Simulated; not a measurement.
# Y3Ga (Pm-3m): relaxation of the ions from a Python script

The task is a relaxation of the ions, for Y3Ga (Pm-3m).

Computed with an electronic-structure code through its Python package. Level of theory: DFT PBEsol, plane waves, PAW.

## 1. Starting point

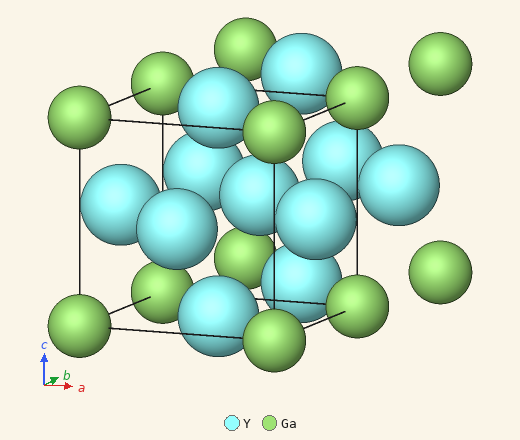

The starting structure, viewed slightly off an axis; yttrium light teal, gallium green. 1×2×1 cells are drawn. Atoms on cell faces are repeated.

The script holds or builds the structure itself.

## 2. The script

Contents of run_relax.py:

```python
# -*- coding: utf-8 -*-
from pathlib import Path
import json

import dft as az
from ase import Atoms
from ase.data import atomic_numbers
from ase.neighborlist import neighbor_list
import matplotlib.pyplot as plt
import numpy as np
from pymatgen.core import Structure
import spglib

params = {
    "functional": "pbesol",
    "occupations": "fermi_dirac",
    "scf_tol": 1e-08,
    "fmax": 0.05,
}


def main():
    atoms = Atoms(
        ["Y", "Y", "Y", "Ga"],
        scaled_positions=[
            (0.5, 0.0, 0.5),
            (0.5, 0.5, 0.0),
            (0.0, 0.5, 0.5),
            (0.0, 0.0, 0.0),
        ],
        cell=[
            (4.757077, 0.0, 0.0),
            (0.0, 4.757077, 0.0),
            (0.0, 0.0, 4.757077),
        ],
        pbc=True,
    )
    structure = az.Crystal.from_ase(atoms)

    calc = (
        structure.move(1, to=(0.531532, 0.468468, 0.031532)).calculation()
        .functional(params["functional"])
        .pseudopotentials("paw")
        .kpoints(4)
        .occupations(params["occupations"])
        .scf(tolerance=params["scf_tol"])
        .relax(force_tolerance=params["fmax"])
        .potential_components()
    )
    done = calc.run(threads=1, backend="cpu", events_out="y3ga.ndjson")
    with open("y3ga.ndjson") as stream:
        events = [json.loads(line) for line in stream]
    steps = [e["data"] for e in events if e["event"] == "relax_step"]
    report = done.report
    print("step   energy (eV)     max comp. (eV/A)  SCF")
    for s in steps:
        print(f"{s['step']:4d} {s['lagrangian_ev']:15.5f} {s['allowed_force_max_ev_ang']:12.4f} {s['n_scf']:5d}")

    first, last = steps[0], steps[-1]
    symbols = [site.symbol for site in done.lattice.sites]
    print(f"energy gained {first['lagrangian_ev'] - last['lagrangian_ev']:.4f} eV in {len(steps) - 1} steps")

    final = Atoms(symbols, positions=last["positions_ang"], cell=done.lattice.cell_ang, pbc=True)
    i, j, d = neighbor_list("ijd", final, 4.5)
    print("neighbours within 1.2 times the shortest distance of each atom (A)")
    for atom in range(len(final)):
        near = [m for m in np.argsort(d) if i[m] == atom]
        shell = [m for m in near if d[m] < 1.2 * d[near[0]]]
        print(f"{symbols[atom]}{atom} ({len(shell)}):", ", ".join(f"{symbols[j[m]]} {d[m]:.3f}" for m in shell))

    fig, (top, bottom) = plt.subplots(2, 1, sharex=True, figsize=(4.5, 4))
    top.plot([s["lagrangian_ev"] - last["lagrangian_ev"] for s in steps], "o-")
    top.set_ylabel("E - E(final) (eV)")
    bottom.semilogy([max(s["allowed_force_max_ev_ang"], 1e-6) for s in steps], "s-")
    bottom.set(xlabel="step", ylabel="largest force (eV/A)")
    fig.tight_layout()
    fig.savefig("relax.png", dpi=100)

    fractions = [site.position_frac for site in done.lattice.sites]
    numbers = [atomic_numbers[s] for s in symbols]
    for tolerance in (1e-3, 1e-2, 1e-1):
        print(f"space group at {tolerance} A:", spglib.get_spacegroup((done.lattice.cell_ang, fractions, numbers), symprec=tolerance))

    print(f"free energy      {report['free_energy_ev']:.5f} eV")
    print(f"per atom         {report['free_energy_ev'] / len(done.lattice.sites):.5f} eV")
    print(f"SCF iterations   {report['n_iterations']}  (converged: {report['converged']})")

    final = Structure(done.lattice.cell_ang, [s.symbol for s in done.lattice.sites], [s.position_frac for s in done.lattice.sites])
    print(final.to(fmt="poscar"))

    folder = Path(done.write_results("parts"))
    text = (folder / "v_comp_z.tsv").read_text().splitlines()
    rows = np.array([line.split() for line in text if not line.startswith("#")], dtype=float)
    print(text[0])
    print(np.array2string(rows[:: max(len(rows) // 12, 1)], precision=3, suppress_small=True))


if __name__ == "__main__":
    main()
```

## 3. The calls as engine input

The package turns the script's settings into the engine's input:

```yaml
crystal:
  lattice:
    - [4.757077, 0.0, 0.0]
    - [0.0, 4.757077, 0.0]
    - [0.0, 0.0, 4.757077]
  atoms:
    - { symbol: "Y", position: [0.5, 0.0, 0.5] }
    - { symbol: "Y", position: [0.531532, 0.468468, 0.031532] }
    - { symbol: "Y", position: [0.0, 0.5, 0.5] }
    - { symbol: Ga, position: [0.0, 0.0, 0.0] }
kpoints:
  mp_grid:
    grid: [4, 4, 4]
hamiltonian:
  xc: pbesol
  pseudopotentials:
    kind: paw
scf:
  convergence:
    dr2_threshold: 1.0e-08
  occupations:
    method: fermi_dirac
relax:
  f_tol: 0.05
output:
  write_potential_components: true
```

## 4. Running it

On the command line:

```sh
> python run_relax.py
```

The program printed:

```text
DeckWarning: basis.ecutwfc = 420 eV, auto-derived from the records' recommended cutoffs: set by Y (normal level)
step   energy (eV)     max comp. (eV/A)  SCF
   1    -15129.37351       1.0861     8
   2    -15129.50375       0.4863     8
   3    -15129.53534       0.0049     7
energy gained 0.1618 eV in 2 steps
neighbours within 1.2 times the shortest distance of each atom (A)
Y0 (12): Y 3.363, Y 3.363, Y 3.363, Ga 3.363, Ga 3.364, Y 3.364, Y 3.364, Ga 3.364, Ga 3.365, Y 3.365, Y 3.365, Y 3.365
Y1 (12): Ga 3.360, Y 3.363, Y 3.363, Y 3.363, Y 3.363, Ga 3.364, Ga 3.364, Y 3.365, Y 3.365, Y 3.365, Y 3.365, Ga 3.368
Y2 (12): Y 3.363, Y 3.363, Y 3.363, Ga 3.363, Ga 3.364, Y 3.364, Y 3.364, Ga 3.364, Ga 3.365, Y 3.365, Y 3.365, Y 3.365
Ga3 (12): Y 3.360, Y 3.363, Y 3.363, Y 3.364, Y 3.364, Y 3.364, Y 3.364, Y 3.364, Y 3.364, Y 3.365, Y 3.365, Y 3.368
space group at 0.001 A: Amm2 (38)
space group at 0.01 A: Pm-3m (221)
space group at 0.1 A: Pm-3m (221)
free energy      -15129.53534 eV
per atom         -3782.38384 eV
SCF iterations   7  (converged: True)
Y3 Ga1
1.0
   4.7570769999999998    0.0000000000000000    0.0000000000000000
   0.0000000000000000    4.7570769999999998    0.0000000000000000
   0.0000000000000000    0.0000000000000000    4.7570769999999998
Y Ga
3 1
direct
   0.5077615157301719   -0.0079371926455249    0.5078553613418541 Y
   0.5081989547422446    0.4918010452577553    0.0078610925566921 Y
   0.0079371926455249    0.4922384842698279    0.5078553613418541 Y
   0.0076343368820585   -0.0076343368820585    0.0079601847595996 Ga

# z_ang	v_loc[eV]	v_h[eV]	v_xc[eV]
[[  0.    -15.634  17.369 -11.302]
 [  0.297 -11.083  13.582 -10.998]
 [  0.595   0.829   4.295 -10.015]
 [  0.892  12.364  -4.002  -8.997]
 [  1.189  18.014  -8.562  -8.489]
 [  1.487  16.548  -8.614  -8.94 ]
 [  1.784   8.447  -4.853 -10.146]
 [  2.081  -0.919   0.056 -11.414]
 [  2.379  -5.401   2.56  -11.998]
 [  2.676  -2.661   1.017 -11.645]
 [  2.973   5.933  -3.592 -10.492]
 [  3.27   15.044  -7.98   -9.193]
 [  3.568  18.342  -9.024  -8.505]
 [  3.865  14.508  -5.585  -8.806]
 [  4.162   4.053   1.928  -9.728]
 [  4.46   -8.398  11.405 -10.797]]
```

(Warnings from the package without file and line.)

It took 21 s on 1 thread of Arm Neoverse V1, shared host; peak memory 0.5 GiB.

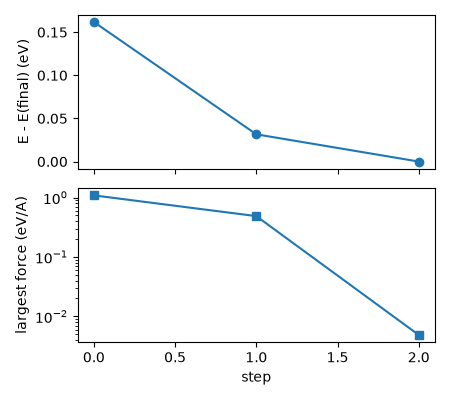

relax.png, as the script drew it.

Lines on the test bed's own set-up are left out of the output.

A comment line of the script is reworded here; the code is as run.

## 5. The run's own record

The report of the run holds:

```csv
item,value
SCF cycles in all,23
k-points solved,24
plane waves,2103
bands,28
valence electrons,46
free energy (eV),-15129.53534
Fermi level (eV),10.239
"lowest empty less highest filled level on the mesh, by band count (eV)",-0.966
```

## 6. The relaxation, step by step

The steps of the relaxation:

```csv
step,energy from step 1 (eV/cell),largest force component (eV/Å)
1,0.0000,1.0861
2,-0.1302,0.4863
3,-0.1618,0.0049
```

Step 1 is the start.

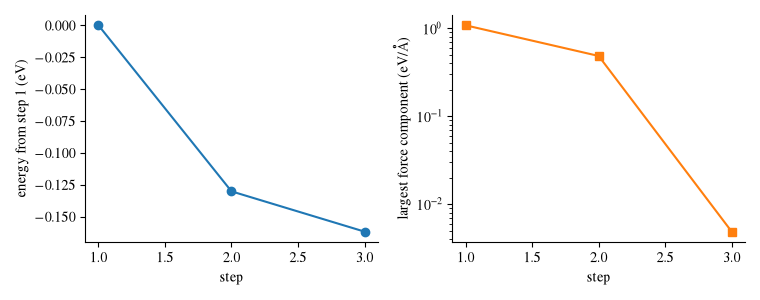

Energy and largest force along the relaxation.

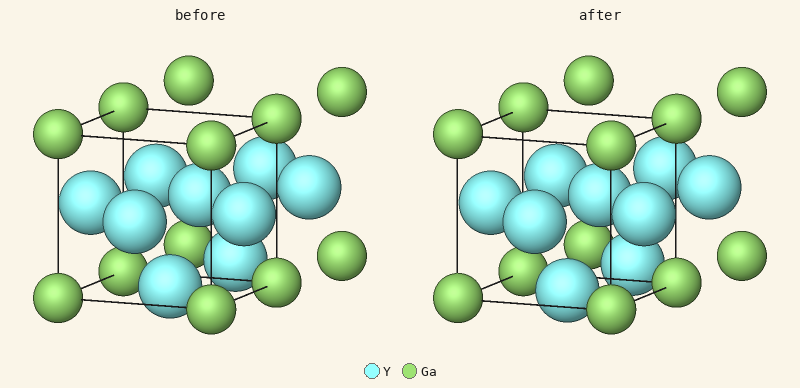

The structure before (left) and after (right) the relaxation, drawn at the same scale.

## 7. What came out

| quantity | value |
| --- | --- |
| free energy | -15129.5353 eV (-3782.3838 eV/atom) |
| moves of the relaxation | 2 |
| energy gained | 40.5 meV/atom |
| last largest force component | 0.0049 eV/Å |

What this shows: The relaxation took 2 moves; the largest shift is 0.193 Å, of atom 2 (Y). The script had first distorted the structure, so the gain undoes that, in part or whole. Within 0.02 Å the atoms end in space group Pm-3m, from Cm at the start. Caveats:
- For a metal this k-point mesh is coarse: on a finer one energies can move by several to tens of meV an atom and pressures by half a GPa or more, differences at one mesh by less.
- Energies along a relaxation are free energies. A last row that repeats the one before re-solves the same geometry more tightly.
- This cell is a computed structure, which may not be the phase found in nature.
